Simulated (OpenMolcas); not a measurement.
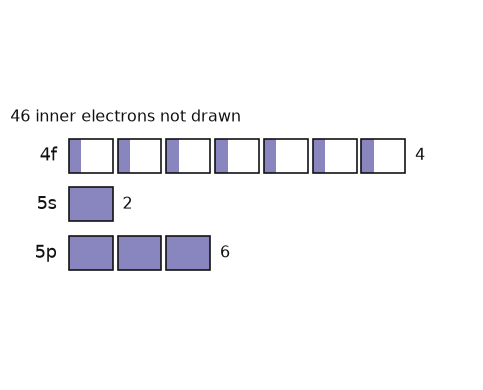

*The outer shells of the leading configuration of the lowest level: a box for each of the 2l + 1 orbitals, shaded by the share of the shell that is filled, with the electron count at the right.*

## Run report: Pm³⁺, multiconfigurational calculation (part 1 of 2)

Pm³⁺, among 3 point charges of −1 e at 2.42 Å, trigonal planar (D3h), whose field is part of the energies. Computed at this level: state-averaged CASSCF, active space 4 electrons in the shell 4f, basis ANO-RCC-VDZP, DKH2 scalar Hamiltonian, spin-orbit coupling by RASSI with atomic mean-field integrals (OpenMolcas).

Summary:

- outcome: converged
- energy of the lowest spin-free term: −10012.86948 hartree
- energy of the lowest spin-orbit level: −10012.88921 hartree
- largest spread among components of a term: 0.2 cm⁻¹
- hardware: 1 thread of Arm Neoverse V1, 24 GiB of memory available, shared host
- wall time: 77 s

Remarks:

Without dynamic correlation the splittings between terms come out too large, often by 20 to 50 %. Limits: high states of lower spin left out of the spin-orbit mixing; point charges have no covalency; spin-free states above about 40,000 cm⁻¹ are left out of the spin-orbit step.

Input:
```
&GATEWAY
Coord
1

Pm 0.0 0.0 0.0
Basis=ANO-RCC-VDZP
Group=NoSym
NoMove
AngMom=0.0 0.0 0.0
AMFI
XField
3 Angstrom 0
2.420000 0.000000 0.000000 -1.000000
-1.210000 2.095781 0.000000 -1.000000
-1.210000 -2.095781 0.000000 -1.000000
&SEWARD
&RASSCF
FileOrb=start.orb
Symmetry=1
Spin=5
nActEl=4 0 0
Inactive=27
Ras2=7
CIRoot=35 35 1
SDav=35
CIMx=300
Iter=120 100
PrWF=0.3
OrbListing=Nothing
MaxOrb=0
>>> COPY $Project.JobIph JOB001
&RASSCF
FileOrb=start.orb
Symmetry=1
Spin=3
nActEl=4 0 0
Inactive=27
Ras2=7
CIRoot=162 162 1
SDav=210
CIMx=300
Iter=120 100
PrWF=0.3
OrbListing=Nothing
MaxOrb=0
CIOnly
>>> COPY $Project.JobIph JOB002
&RASSCF
FileOrb=start.orb
Symmetry=1
Spin=1
nActEl=4 0 0
Inactive=27
Ras2=7
CIRoot=162 162 1
SDav=196
CIMx=300
Iter=120 100
PrWF=0.3
OrbListing=Nothing
MaxOrb=0
CIOnly
>>> COPY $Project.JobIph JOB003
&RASSI
NrOfJobIphs=3 32 106 31
1 2 3 4 5 6 7 8 9 10 11 12 13 14 15 16 17 18 19 20 21 22 23 24 25 26 27
28 29 30 31 32
1 2 3 4 5 6 7 8 9 10 11 12 13 14 15 16 17 18 19 20 21 22 23 24 25 26 27
28 29 30 31 32 33 34 35 36 37 38 39 40 41 42 43 44 45 46 47 48 49 50 51
52 53 54 55 56 57 58 59 60 61 62 63 64 65 66 67 68 69 70 71 72 73 74 75
76 77 78 79 80 81 82 83 84 85 86 87 88 89 90 91 92 93 94 95 96 97 98 99
100 101 102 103 104 105 106
1 2 3 4 5 6 7 8 9 10 11 12 13 14 15 16 17 18 19 20 21 22 23 24 25 26 27
28 29 30 31
IphNames
JOB001
JOB002
JOB003
EJob
SpinOrbit
DIPRint=1.0
SOCoupling=1000.0
Subsets=2
Property=9
'ANGMOM' 1 'ANGMOM' 2 'ANGMOM' 3 'MLTPL  1' 1 'MLTPL  1' 2 'MLTPL  1' 3
'AMFI' 1 'AMFI' 2 'AMFI' 3
SOProperty=3
'ANGMOM' 1 'ANGMOM' 2 'ANGMOM' 3
```

The file start.orb holds starting orbitals from an earlier step. A driver script formed the levels outside the program, from RASSI's spin-orbit matrix and the active-space energies, averaged over the components of each term or state.

Run as:
```bash
OMP_NUM_THREADS=1 MOLCAS_MEM=2252 MOLCAS_PROJECT=a pymolcas a.inp > a.log  # once for each step of the input, in one work folder
```

The program's output (extracts):
```
--- SEWARD ---
Basis set label: PM.ANO-RCC...7S6P4D2F1G.

      Electronic valence basis set:
      ------------------
      Associated Effective Charge  61.000000 au
      Associated Actual Charge     61.000000 au
      Nuclear Model: Point charge

      Shell  nPrim  nBasis  Cartesian Spherical Contaminant
         s      25       7        X
         p      22       6        X
         d      15       4                 X
         f      11       2                 X
         g       4       1                 X
                  Relativistic Douglas-Kroll-Hess integrals:
                    - DKH order of Hamiltonian: 2
                    - DKH order of Properties : 0
                  Atomic mean-field integrals
--- RASSCF ---
Wave function specifications:
      -----------------------------

      Number of closed shell electrons          54
      Number of electrons in active shells       4
      Max number of holes in RAS1 space          0
      Max nr of electrons in RAS3 space          0
      Number of inactive orbitals               27
      Number of active orbitals                  7
      Number of secondary orbitals              34
      Spin quantum number                      2.0
      State symmetry                             1
Orbital specifications:
      -----------------------

      Symmetry species                           1
                                                 a
      Frozen orbitals                            0
      Inactive orbitals                         27
      Active orbitals                            7
      RAS1 orbitals                              0
      RAS2 orbitals                              7
      RAS3 orbitals                              0
      Secondary orbitals                        34
      Deleted orbitals                           0
      Number of basis functions                 68
      Number of CSFs                            35
      Number of root(s) required                35
      Iter CI   SX   CI       RASSCF       Energy    max ROT     max BLB   max BLB  Level Ln srch  Step   QN
          iter iter root      energy       change     param      element    value   shift minimum  type update
 Nr of preliminary CI iterations:   1
      Total energies have been shifted. Add               -10000.00 au
        1   1    9    0   -12.65208829    0.00E+00  -1.05E-01*  26  41 1 -2.95E-01*  0.08   0.00    SX    NO
        2   1    9    0   -12.76983508   -1.18E-01* -5.92E-02   20  44 1 -1.26E-01*  0.48   0.00    SX    NO
        3   1    9    0   -12.79428594   -2.45E-02* -2.31E-02   21  45 1  5.12E-02*  0.31   0.00    SX    NO
        4   1    9    0   -12.79793451   -3.65E-03* -1.26E-02   20  44 1 -2.48E-02*  0.38   0.00    SX    NO
        5   1    8    0   -12.79888777   -9.53E-04*  3.82E-03   21  45 1  1.22E-02*  0.35   0.68    QN   YES
        6   1    7    0   -12.79916329   -2.76E-04* -2.35E-04   26  43 1 -8.42E-04*  0.36   1.02    QN   YES
        7   1    6    0   -12.79916418   -8.85E-07* -1.39E-04   25  47 1  3.97E-04*  0.36   1.59    LS   YES
        8   1    6    0   -12.79916432   -1.41E-07*  9.04E-05   18  42 1 -1.55E-04*  0.36   1.00    QN   YES
        9   1    6    0   -12.79916437   -4.86E-08* -3.72E-05   26  38 1 -3.94E-05   0.36   1.14    QN   YES
       10   1    5    0   -12.79916437   -3.94E-09  -1.13E-05   18  42 1  8.37E-06   0.36   0.97    QN   YES
      Convergence after 10 iterations
       11   1    5    0   -12.79916437   -3.07E-10  -1.13E-05   18  42 1  2.24E-06   0.36   0.97    QN   YES
      Natural orbitals and occupation numbers for root  1
      sym 1:   0.509770   0.499952   0.500112   0.999738   0.500112   0.499952   0.490364
      Natural orbitals and occupation numbers for root  2
      sym 1:   0.501096   0.500000   0.500000   1.000000   0.500000   0.500000   0.498904
      Natural orbitals and occupation numbers for root  3
      sym 1:   0.522733   0.477267   1.000000   0.000478   0.999522   0.522574   0.477426
::    RASSCF root number  1 Total energy: -10012.86947819
::    RASSCF root number  2 Total energy: -10012.86947751
::    RASSCF root number  3 Total energy: -10012.86898602
::    RASSCF root number  4 Total energy: -10012.86898602
::    RASSCF root number  5 Total energy: -10012.86860735
::    RASSCF root number  6 Total energy: -10012.86860735
::    RASSCF root number  7 Total energy: -10012.86829074
::    RASSCF root number  8 Total energy: -10012.86814593
::    RASSCF root number  9 Total energy: -10012.86785359
::    RASSCF root number 10 Total energy: -10012.86785359
::    RASSCF root number 11 Total energy: -10012.86759814
::    RASSCF root number 12 Total energy: -10012.86759814
::    RASSCF root number 13 Total energy: -10012.86750436
::    RASSCF root number 14 Total energy: -10012.80006938
::    RASSCF root number 15 Total energy: -10012.79998730
::    RASSCF root number 16 Total energy: -10012.79998730
::    RASSCF root number 17 Total energy: -10012.79959088
::    RASSCF root number 18 Total energy: -10012.79959088
::    RASSCF root number 19 Total energy: -10012.79922235
::    RASSCF root number 20 Total energy: -10012.79812683
::    RASSCF root number 21 Total energy: -10012.79803498
::    RASSCF root number 22 Total energy: -10012.75982616
::    RASSCF root number 23 Total energy: -10012.75974057
::    RASSCF root number 24 Total energy: -10012.75974057
::    RASSCF root number 25 Total energy: -10012.75968297
::    RASSCF root number 26 Total energy: -10012.75968297
::    RASSCF root number 27 Total energy: -10012.75933403
::    RASSCF root number 28 Total energy: -10012.75933403
::    RASSCF root number 29 Total energy: -10012.75913681
::    RASSCF root number 30 Total energy: -10012.75906033
--- RASSCF ---
Wave function specifications:
      -----------------------------

      Number of closed shell electrons          54
      Number of electrons in active shells       4
      Max number of holes in RAS1 space          0
      Max nr of electrons in RAS3 space          0
      Number of inactive orbitals               27
      Number of active orbitals                  7
      Number of secondary orbitals              34
      Spin quantum number                      1.0
      State symmetry                             1
Orbital specifications:
      -----------------------

      Symmetry species                           1
                                                 a
      Frozen orbitals                            0
      Inactive orbitals                         27
      Active orbitals                            7
      RAS1 orbitals                              0
      RAS2 orbitals                              7
      RAS3 orbitals                              0
      Secondary orbitals                        34
      Deleted orbitals                           0
      Number of basis functions                 68
      Number of CSFs                           210
      Number of root(s) required               162
      Iter CI   SX   CI       RASSCF       Energy    max ROT     max BLB   max BLB  Level Ln srch  Step   QN
          iter iter root      energy       change     param      element    value   shift minimum  type update
 Nr of preliminary CI iterations:   1
        1   1    0    0-10012.70503423    0.00E+00   0.00E+00   32  57 1 -7.39E-03*  0.00   0.00    SX    NO
      Natural orbitals and occupation numbers for root  1
      sym 1:   0.532146   0.581140   0.596083   0.573763   0.596083   0.581140   0.539644
      Natural orbitals and occupation numbers for root  2
      sym 1:   0.532800   0.597901   0.557516   0.578488   0.597847   0.593941   0.541507
      Natural orbitals and occupation numbers for root  3
      sym 1:   0.532853   0.557336   0.597739   0.578869   0.594065   0.597701   0.541437
::    RASSCF root number  1 Total energy: -10012.78616112
::    RASSCF root number  2 Total energy: -10012.78613941
::    RASSCF root number  3 Total energy: -10012.78613941
::    RASSCF root number  4 Total energy: -10012.78607707
::    RASSCF root number  5 Total energy: -10012.78607707
::    RASSCF root number  6 Total energy: -10012.78599014
::    RASSCF root number  7 Total energy: -10012.78596994
::    RASSCF root number  8 Total energy: -10012.78585685
::    RASSCF root number  9 Total energy: -10012.78585685
::    RASSCF root number 10 Total energy: -10012.78571343
::    RASSCF root number 11 Total energy: -10012.78571343
::    RASSCF root number 12 Total energy: -10012.78554909
::    RASSCF root number 13 Total energy: -10012.78554903
::    RASSCF root number 14 Total energy: -10012.78536474
::    RASSCF root number 15 Total energy: -10012.78536474
::    RASSCF root number 16 Total energy: -10012.76451140
::    RASSCF root number 17 Total energy: -10012.76451140
::    RASSCF root number 18 Total energy: -10012.76374748
::    RASSCF root number 19 Total energy: -10012.76374748
::    RASSCF root number 20 Total energy: -10012.76294212
::    RASSCF root number 21 Total energy: -10012.76291596
::    RASSCF root number 22 Total energy: -10012.76216213
::    RASSCF root number 23 Total energy: -10012.76216213
::    RASSCF root number 24 Total energy: -10012.76161148
::    RASSCF root number 25 Total energy: -10012.76161148
::    RASSCF root number 26 Total energy: -10012.76141215
::    RASSCF root number 27 Total energy: -10012.75540987
::    RASSCF root number 28 Total energy: -10012.75540987
::    RASSCF root number 29 Total energy: -10012.75458947
::    RASSCF root number 30 Total energy: -10012.75452619
--- RASSCF ---
Wave function specifications:
      -----------------------------

      Number of closed shell electrons          54
      Number of electrons in active shells       4
      Max number of holes in RAS1 space          0
      Max nr of electrons in RAS3 space          0
      Number of inactive orbitals               27
      Number of active orbitals                  7
      Number of secondary orbitals              34
      Spin quantum number                      0.0
      State symmetry                             1
Orbital specifications:
      -----------------------

      Symmetry species                           1
                                                 a
      Frozen orbitals                            0
      Inactive orbitals                         27
      Active orbitals                            7
      RAS1 orbitals                              0
      RAS2 orbitals                              7
      RAS3 orbitals                              0
      Secondary orbitals                        34
      Deleted orbitals                           0
      Number of basis functions                 68
      Number of CSFs                           196
      Number of root(s) required               162
      Iter CI   SX   CI       RASSCF       Energy    max ROT     max BLB   max BLB  Level Ln srch  Step   QN
          iter iter root      energy       change     param      element    value   shift minimum  type update
 Nr of preliminary CI iterations:   1
        1   1    0    0-10012.63527202    0.00E+00   0.00E+00   32  57 1 -1.28E-02*  0.00   0.00    SX    NO
      Natural orbitals and occupation numbers for root  1
      sym 1:   0.424716   0.689792   0.416233   0.964713   0.416234   0.689792   0.398521
      Natural orbitals and occupation numbers for root  2
      sym 1:   0.215354   0.654352   0.378091   0.900080   0.730845   0.636117   0.485161
      Natural orbitals and occupation numbers for root  3
      sym 1:   0.408395   0.662392   0.737075   0.899301   0.212944   0.628855   0.451037
::    RASSCF root number  1 Total energy: -10012.73683295
::    RASSCF root number  2 Total energy: -10012.73676056
::    RASSCF root number  3 Total energy: -10012.73676056
::    RASSCF root number  4 Total energy: -10012.73655053
::    RASSCF root number  5 Total energy: -10012.73655053
::    RASSCF root number  6 Total energy: -10012.73626578
::    RASSCF root number  7 Total energy: -10012.73616046
::    RASSCF root number  8 Total energy: -10012.73577403
::    RASSCF root number  9 Total energy: -10012.73577403
::    RASSCF root number 10 Total energy: -10012.73525236
::    RASSCF root number 11 Total energy: -10012.73525236
::    RASSCF root number 12 Total energy: -10012.73463516
::    RASSCF root number 13 Total energy: -10012.73463432
::    RASSCF root number 14 Total energy: -10012.73387465
::    RASSCF root number 15 Total energy: -10012.73387465
::    RASSCF root number 16 Total energy: -10012.73285840
::    RASSCF root number 17 Total energy: -10012.73285840
::    RASSCF root number 18 Total energy: -10012.72093891
::    RASSCF root number 19 Total energy: -10012.72093891
::    RASSCF root number 20 Total energy: -10012.72000801
::    RASSCF root number 21 Total energy: -10012.72000801
::    RASSCF root number 22 Total energy: -10012.71985032
::    RASSCF root number 23 Total energy: -10012.71046185
::    RASSCF root number 24 Total energy: -10012.71046185
::    RASSCF root number 25 Total energy: -10012.70953401
::    RASSCF root number 26 Total energy: -10012.70949083
::    RASSCF root number 27 Total energy: -10012.70831569
::    RASSCF root number 28 Total energy: -10012.70831569
::    RASSCF root number 29 Total energy: -10012.70745858
::    RASSCF root number 30 Total energy: -10012.70745858
```

(Continued in part 2.)
